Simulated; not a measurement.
Ru: geometry relaxation (part 1 of 2)

The run: geometry relaxation of Ru (slab, 5 atoms in the cell). Method and program: DFT LDA, scalar-relativistic, plane waves, PAW, PAW set soft_1, no spin polarisation.

The structure derives from an entry of the Crystallography Open Database. The input holds or restrains some coordinates. Forces given for the steps count only the free coordinates.

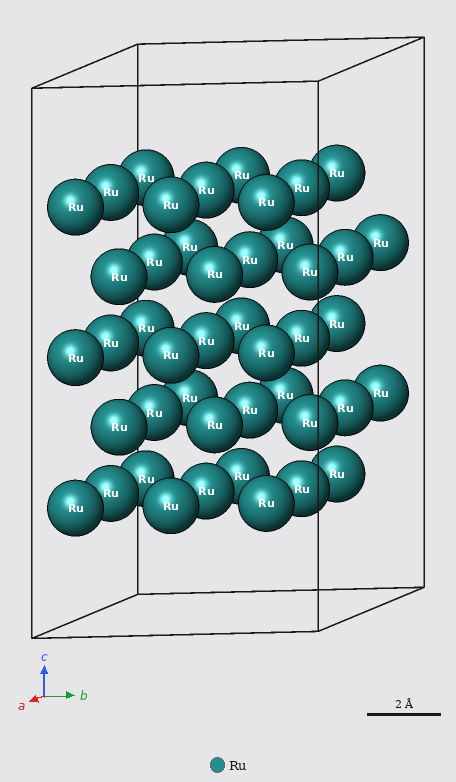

The starting structure (spheres-only view of the 3 × 3 repeat of the cell, with the vacuum cut short, seen slightly off an axis). An atom can appear more than once, as a periodic image.

### The input
```yaml
crystal:
  lattice:
    - [2.6740588489, 0.0, 0.0]
    - [-1.3370294244, 2.3158028943, 0.0]
    - [0.0, 0.0, 22.4535219698]
  atoms:
    - { symbol: Ru, position: [0.6666666667, 0.3333333333, 0.3117551006] }
    - { symbol: Ru, position: [0.3333333333, 0.6666666667, 0.4058775503] }
    - { symbol: Ru, position: [0.6666666667, 0.3333333333, 0.5] }
    - { symbol: Ru, position: [0.3333333333, 0.6666666667, 0.5941224497] }
    - { symbol: Ru, position: [0.6666666667, 0.3333333333, 0.6882448994] }
basis:
  ecutwfc: 420
kpoints:
  mp_grid: { grid: [12, 12, 1] }
hamiltonian:
  xc: lda
  pseudopotentials: { kind: paw, paw: { folder: soft_1 } }
scf:
  occupations: { method: gaussian, width: 0.1 }
output:
  forces: true
  eigenvalues: true
relax:
  adjacent_minimum: "off"
  f_tol: 0.03
  max_steps: 50
  constraints: [{ sites: [0, 1] }]
efield:
  axis: 3
  dipole_correction: true
  ramp_width: 0.04
```

Launched with:
```bash
dft run input.yaml --threads 1 --pin off --max-ram 3072MiB --backend cpu --events-out ev --progress --plain --runs-dir out
```

### Log
```
Warning: [file] the record states the generating functional pbe (its physics header spells it `PBE`), which answers neither for hamiltonian.xc's functional nor for the lda family's — results may be inconsistent (PPs are generated against a specific XC)
Engine: dft, aarch64-unknown-linux-gnu
Pseudopotentials: kind: paw
Pseudopotential: Ru, paw, valence charge 16, recommended cutoff 420 eV (normal), [file]
Functional definition: SPW92
  exchange = slater_x
  correlation = pw_c
Crystal: 5 atoms, lattice volume = 139.046 Å³
Basis set: ecut = 420 eV, 2769 PW (Γ)
Bands: 48, of which v1, the nominal top of the filled ones, is band 40 counted from 1 (39 counted from 0)
Symmetry: 6 space group operations
k-points: 19 of 144 (time reversal used)
Non-local potential: Ru, projectors of the file, l = 0: 3, l = 1: 2, l = 2: 2, l = 3: 1
PAW form: soft (Blöchl's): semilocal exchange-correlation on the pseudo side does not see the compensation charge
PAW frozen core: Ru, regenerated for the run's functional, and the local potential with it (the file was generated under x = pbe(κ = 0.804, μ = 0.2195149727645171), c = pbe(β = 0.06672455060314922))
PAW one-centre angular grid: Ru, 590 points (default); XC on 64 Gauss nodes
Initial density: superposition of atomic densities (neutral atoms: chi_scale 0, normalization atom)
Initial wavefunctions: pseudopotential atomic-orbital guess
Functional: x = slater, c = lda
SCF iter   1: F=—  HF=-28792.967183 eV  |F-HF|=—  |Δ(HF+E_count)|=         —  Δρ=8.77e-2  dr2=1.55e1  ethr=3.10e-3  p=0.000 e·Å  D=2.20e-13 V/Å  ΔV_dip=-0.00 eV  dr2_dipole=1.04e-5  V_vac-E_F(+/−)=6.24/6.24 eV  ⟨swp⟩=8.4  Hψ=4134  notcnv=0
efield: sawtooth ramp at fractional position 0.9800 (placed from the atoms, in the widest stretch of the axis that holds none; the zero of the levels goes with the place), width 0.0400; the density the first Hamiltonian is built on has a dipole p = 0.000 e·Å; the dipole correction subtracts the counter field D = 2.20e-13 V/Å, which shifts the + side's vacuum level by -0.00 eV against the − side's; the planar-averaged density in the ramp window peaks in size at 8.6e-6 e/Å³
preconditioner: auto → LDOS  [metal: Δε(μ)=0.031 eV  Ē_g=5.300 eV  σ=0.100 eV  W_gap=0.17  n_scr=16 (ndim 8)  ℏωp=19.9 eV  f_vac=0.465  D(μ)=7.49/eV (n_scr^D=88)  β→1.0]
SCF iter   2: F=—  HF=-28791.867933 eV  |F-HF|=—  |Δ(HF+E_count)|=    1.10e0  Δρ=7.83e-2  dr2=8.86e0  ethr=3.10e-3  p=-0.000 e·Å  D=-1.59e-4 V/Å  ΔV_dip=0.00 eV  dr2_dipole=2.54e-4  V_vac-E_F(+/−)=5.64/5.63 eV  ⟨swp⟩=3.9  Hψ=2486  notcnv=0  defer=34
SCF iter   3: F=—  HF=-28789.193245 eV  |F-HF|=—  |Δ(HF+E_count)|=    2.67e0  Δρ=9.66e-3  dr2=2.90e-1  ethr=3.10e-3  p=-0.000 e·Å  D=-1.94e-5 V/Å  ΔV_dip=0.00 eV  dr2_dipole=7.74e-6  V_vac-E_F(+/−)=5.71/5.71 eV  ⟨swp⟩=3.0  Hψ=2324  notcnv=0  defer=35
SCF iter   4: F=—  HF=-28789.137509 eV  |F-HF|=—  |Δ(HF+E_count)|=   5.57e-2  Δρ=3.33e-3  dr2=2.80e-2  ethr=3.63e-4  p=-0.000 e·Å  D=-2.62e-5 V/Å  ΔV_dip=0.00 eV  dr2_dipole=1.88e-6  V_vac-E_F(+/−)=5.52/5.51 eV  ⟨swp⟩=3.2  Hψ=1774  notcnv=0  defer=34
SCF iter   5: F=—  HF=-28789.131977 eV  |F-HF|=—  |Δ(HF+E_count)|=   5.53e-3  Δρ=1.06e-3  dr2=1.33e-3  ethr=3.50e-5  p=-0.000 e·Å  D=-9.03e-6 V/Å  ΔV_dip=0.00 eV  dr2_dipole=8.23e-7  V_vac-E_F(+/−)=5.49/5.49 eV  ⟨swp⟩=2.7  Hψ=1571  notcnv=0  defer=34
SCF iter   6: F=—  HF=-28789.132226 eV  |F-HF|=—  |Δ(HF+E_count)|=   2.48e-4  Δρ=3.23e-4  dr2=2.58e-4  ethr=1.66e-6  p=-0.000 e·Å  D=-4.47e-6 V/Å  ΔV_dip=0.00 eV  dr2_dipole=1.36e-7  V_vac-E_F(+/−)=5.46/5.46 eV  ⟨swp⟩=2.7  Hψ=1589  notcnv=0  defer=34
SCF iter   7: F=-28789.132265 eV  HF=-28789.132267 eV  |F-HF|=1.46e-6  |Δ(HF+E_count)|=   4.09e-5  Δρ=6.99e-5  dr2=9.42e-6  ethr=2.81e-8  p=0.000 e·Å  D=6.45e-7 V/Å  ΔV_dip=-0.00 eV  dr2_dipole=1.77e-9  V_vac-E_F(+/−)=5.44/5.44 eV  ⟨swp⟩=11.9  Hψ=5054  notcnv=0
SCF 1 converged in 7 iterations: F = -28789.132265 eV  dr2 = 9.42e-6
  greatest PAW one-centre occupation: 1.000 electrons in one spin orbital (limit 2), on the Ru atom at site 2 (counted from 0), in its partial waves of l = 0
relax step   1: F+E_penalty+E_count = -28789.13226543 eV  Δ(F+E_penalty+E_count) = +0.000e0 eV  max|allowed force component| = 7.572e-1 eV/Å  Δτ_max = 0.0000 Å  (7 SCF iters, dr2 threshold 2.25e-5 eV, accepted)
Initial density: handed on by an earlier stage of this run
Initial wavefunctions: those handed on with the density
iter 1 solved again at ethr=6.27e-4 eV; its pass at ethr=3.10e-3 eV (dr2=5.02e-1 eV) is discarded
SCF iter   1: F=—  HF=-28789.167032 eV  |F-HF|=—  |Δ(HF+E_count)|=         —  Δρ=6.91e-3  dr2=4.06e-1  ethr=6.27e-4  p=-0.000 e·Å  D=-1.52e-6 V/Å  ΔV_dip=0.00 eV  dr2_dipole=1.95e-1  V_vac-E_F(+/−)=5.41/5.41 eV  ⟨swp⟩=1.8  Hψ=3141  notcnv=0  defer=32
efield: sawtooth ramp at fractional position 0.9800 (handed on by an earlier solve), width 0.0400; the density the first Hamiltonian is built on has a dipole p = -0.000 e·Å; the dipole correction subtracts the counter field D = -1.52e-6 V/Å, which shifts the + side's vacuum level by +0.00 eV against the − side's; the planar-averaged density in the ramp window peaks in size at 8.3e-6 e/Å³
preconditioner: auto → LDOS  [metal: Δε(μ)=0.057 eV  Ē_g=4.902 eV  σ=0.100 eV  W_gap=0.30  n_scr=16 (ndim 8)  ℏωp=19.9 eV  f_vac=0.475  D(μ)=5.92/eV (n_scr^D=48)  β→1.0]
SCF iter   2: F=—  HF=-28789.156639 eV  |F-HF|=—  |Δ(HF+E_count)|=   1.04e-2  Δρ=2.47e-3  dr2=3.74e-2  ethr=5.07e-4  p=0.002 e·Å  D=2.97e-3 V/Å  ΔV_dip=-0.07 eV  dr2_dipole=1.19e-2  V_vac-E_F(+/−)=5.37/5.44 eV  ⟨swp⟩=2.0  Hψ=1181  notcnv=0  defer=32
SCF iter   3: F=—  HF=-28789.157064 eV  |F-HF|=—  |Δ(HF+E_count)|=   4.25e-4  Δρ=2.58e-3  dr2=2.13e-2  ethr=4.67e-5  p=0.003 e·Å  D=3.80e-3 V/Å  ΔV_dip=-0.09 eV  dr2_dipole=3.84e-6  V_vac-E_F(+/−)=5.35/5.44 eV  ⟨swp⟩=2.8  Hψ=1825  notcnv=0  defer=32
SCF iter   4: F=—  HF=-28789.151699 eV  |F-HF|=—  |Δ(HF+E_count)|=   5.36e-3  Δρ=3.36e-4  dr2=2.94e-4  ethr=2.67e-5  p=0.003 e·Å  D=4.10e-3 V/Å  ΔV_dip=-0.09 eV  dr2_dipole=3.93e-5  V_vac-E_F(+/−)=5.35/5.44 eV  ⟨swp⟩=2.5  Hψ=1448  notcnv=0  defer=32
SCF iter   5: F=—  HF=-28789.151699 eV  |F-HF|=—  |Δ(HF+E_count)|=   4.17e-7  Δρ=1.14e-4  dr2=2.68e-5  ethr=4.48e-8  p=0.003 e·Å  D=4.16e-3 V/Å  ΔV_dip=-0.09 eV  dr2_dipole=2.42e-6  V_vac-E_F(+/−)=5.34/5.44 eV  ⟨swp⟩=10.9  Hψ=5506  notcnv=0
SCF iter   6: F=-28789.151702 eV  HF=-28789.151705 eV  |F-HF|=2.76e-6  |Δ(HF+E_count)|=   6.23e-6  Δρ=4.48e-5  dr2=6.46e-6  ethr=3.35e-8  p=0.003 e·Å  D=4.28e-3 V/Å  ΔV_dip=-0.10 eV  dr2_dipole=7.01e-8  V_vac-E_F(+/−)=5.34/5.44 eV  ⟨swp⟩=6.9  Hψ=3762  notcnv=0
SCF 2 converged in 6 iterations: F = -28789.151702 eV  dr2 = 6.46e-6
  greatest PAW one-centre occupation: 1.000 electrons in one spin orbital (limit 2), on the Ru atom at site 3 (counted from 0), in its partial waves of l = 0
relax step   2: F+E_penalty+E_count = -28789.15170215 eV  Δ(F+E_penalty+E_count) = -1.944e-2 eV  max|allowed force component| = 4.406e-1 eV/Å  Δτ_max = 0.0950 Å  (6 SCF iters, dr2 threshold 3.58e-5 eV, accepted)
SCF iter   1: F=—  HF=-28789.163054 eV  |F-HF|=—  |Δ(HF+E_count)|=         —  Δρ=3.30e-3  dr2=6.64e-2  ethr=1.00e-3  p=0.003 e·Å  D=4.28e-3 V/Å  ΔV_dip=-0.10 eV  dr2_dipole=1.94e-2  V_vac-E_F(+/−)=5.35/5.45 eV  ⟨swp⟩=2.9  Hψ=1702  notcnv=0  defer=33
efield: sawtooth ramp at fractional position 0.9800 (handed on by an earlier solve), width 0.0400; the density the first Hamiltonian is built on has a dipole p = 0.003 e·Å; the dipole correction subtracts the counter field D = 4.28e-3 V/Å, which shifts the + side's vacuum level by -0.10 eV against the − side's; the planar-averaged density in the ramp window peaks in size at 8.1e-6 e/Å³
preconditioner: auto → LDOS  [metal: Δε(μ)=0.016 eV  Ē_g=4.874 eV  σ=0.100 eV  W_gap=0.09  n_scr=16 (ndim 8)  ℏωp=19.9 eV  f_vac=0.471  D(μ)=5.95/eV (n_scr^D=48)  β→1.0]
SCF iter   2: F=—  HF=-28789.160675 eV  |F-HF|=—  |Δ(HF+E_count)|=   2.38e-3  Δρ=1.20e-3  dr2=1.18e-2  ethr=8.30e-5  p=0.003 e·Å  D=4.55e-3 V/Å  ΔV_dip=-0.10 eV  dr2_dipole=6.72e-3  V_vac-E_F(+/−)=5.34/5.44 eV  ⟨swp⟩=2.0  Hψ=1343  notcnv=0  defer=33
SCF iter   3: F=—  HF=-28789.160731 eV  |F-HF|=—  |Δ(HF+E_count)|=   5.55e-5  Δρ=1.31e-3  dr2=3.99e-3  ethr=1.47e-5  p=0.002 e·Å  D=3.06e-3 V/Å  ΔV_dip=-0.07 eV  dr2_dipole=9.79e-5  V_vac-E_F(+/−)=5.37/5.44 eV  ⟨swp⟩=3.4  Hψ=1879  notcnv=0  defer=33
SCF iter   4: F=—  HF=-28789.159692 eV  |F-HF|=—  |Δ(HF+E_count)|=   1.04e-3  Δρ=2.19e-4  dr2=1.82e-4  ethr=4.99e-6  p=0.003 e·Å  D=3.38e-3 V/Å  ΔV_dip=-0.08 eV  dr2_dipole=2.57e-5  V_vac-E_F(+/−)=5.36/5.44 eV  ⟨swp⟩=2.4  Hψ=1482  notcnv=0  defer=33
SCF iter   5: F=-28789.159660 eV  HF=-28789.159668 eV  |F-HF|=8.73e-6  |Δ(HF+E_count)|=   2.42e-5  Δρ=5.81e-5  dr2=8.66e-6  ethr=1.52e-8  p=0.003 e·Å  D=3.38e-3 V/Å  ΔV_dip=-0.08 eV  dr2_dipole=5.05e-6  V_vac-E_F(+/−)=5.36/5.44 eV  ⟨swp⟩=11.3  Hψ=5627  notcnv=0
SCF 3 converged in 5 iterations: F = -28789.159660 eV  dr2 = 8.66e-6
relax step   3: F+E_penalty+E_count = -28789.15965958 eV  Δ(F+E_penalty+E_count) = -7.957e-3 eV  max|allowed force component| = 2.480e-2 eV/Å  Δτ_max = 0.0414 Å  (5 SCF iters, dr2 threshold 1.21e-5 eV, accepted)
iter 1 solved again at ethr=1.08e-8 eV; its pass at ethr=3.10e-3 eV (dr2=8.67e-6 eV) is discarded
SCF iter   1: F=—  HF=-28789.159668 eV  |F-HF|=—  |Δ(HF+E_count)|=         —  Δρ=5.81e-5  dr2=8.67e-6  ethr=1.08e-8  p=0.003 e·Å  D=3.38e-3 V/Å  ΔV_dip=-0.08 eV  dr2_dipole=5.05e-6  V_vac-E_F(+/−)=5.36/5.44 eV  ⟨swp⟩=1.0  Hψ=2280  notcnv=0
efield: sawtooth ramp at fractional position 0.9800 (handed on by an earlier solve), width 0.0400; the density the first Hamiltonian is built on has a dipole p = 0.003 e·Å; the dipole correction subtracts the counter field D = 3.38e-3 V/Å, which shifts the + side's vacuum level by -0.08 eV against the − side's; the planar-averaged density in the ramp window peaks in size at 8.4e-6 e/Å³
preconditioner: auto → LDOS  [metal: Δε(μ)=0.043 eV  Ē_g=4.869 eV  σ=0.100 eV  W_gap=0.23  n_scr=16 (ndim 8)  ℏωp=19.9 eV  f_vac=0.471  D(μ)=5.96/eV (n_scr^D=48)  β→1.0]
SCF iter   2: F=—  HF=-28789.159672 eV  |F-HF|=—  |Δ(HF+E_count)|=   4.04e-6  Δρ=4.89e-5  dr2=6.31e-6  ethr=1.08e-8  p=0.003 e·Å  D=3.28e-3 V/Å  ΔV_dip=-0.07 eV  dr2_dipole=7.87e-9  V_vac-E_F(+/−)=5.36/5.44 eV  ⟨swp⟩=2.7  Hψ=1767  notcnv=0
SCF iter   3: F=—  HF=-28789.159671 eV  |F-HF|=—  |Δ(HF+E_count)|=   1.33e-6  Δρ=1.57e-5  dr2=1.07e-6  ethr=7.89e-9  p=0.003 e·Å  D=3.32e-3 V/Å  ΔV_dip=-0.07 eV  dr2_dipole=1.73e-7  V_vac-E_F(+/−)=5.36/5.44 eV  ⟨swp⟩=2.5  Hψ=1644  notcnv=0
SCF iter   4: F=—  HF=-28789.159671 eV  |F-HF|=—  |Δ(HF+E_count)|=   9.22e-8  Δρ=4.40e-6  dr2=1.22e-7  ethr=1.33e-9  p=0.003 e·Å  D=3.30e-3 V/Å  ΔV_dip=-0.07 eV  dr2_dipole=4.31e-8  V_vac-E_F(+/−)=5.36/5.44 eV  ⟨swp⟩=2.6  Hψ=1460  notcnv=0
SCF iter   5: F=-28789.159671 eV  HF=-28789.159671 eV  |F-HF|=1.11e-8  |Δ(HF+E_count)|=   5.84e-9  Δρ=1.56e-6  dr2=1.48e-8  ethr=1.25e-10  p=0.003 e·Å  D=3.29e-3 V/Å  ΔV_dip=-0.07 eV  dr2_dipole=6.75e-10  V_vac-E_F(+/−)=5.36/5.44 eV  ⟨swp⟩=6.3  Hψ=3598  notcnv=0
SCF 4 converged in 5 iterations: F = -28789.159671 eV  dr2 = 1.48e-8
relax step   4: F+E_penalty+E_count = -28789.15967091 eV  Δ(F+E_penalty+E_count) = -1.133e-5 eV  max|allowed force component| = 2.339e-2 eV/Å  Δτ_max = 0.0000 Å  (5 SCF iters, accepted)
```

Time and hardware: a run of the LDA relaxation behind this (5 atoms in its input) took 56 s on one thread of Arm Neoverse V2, with a peak memory of 0.36 GiB. The host was shared, so the time is rough. The program was a development build.
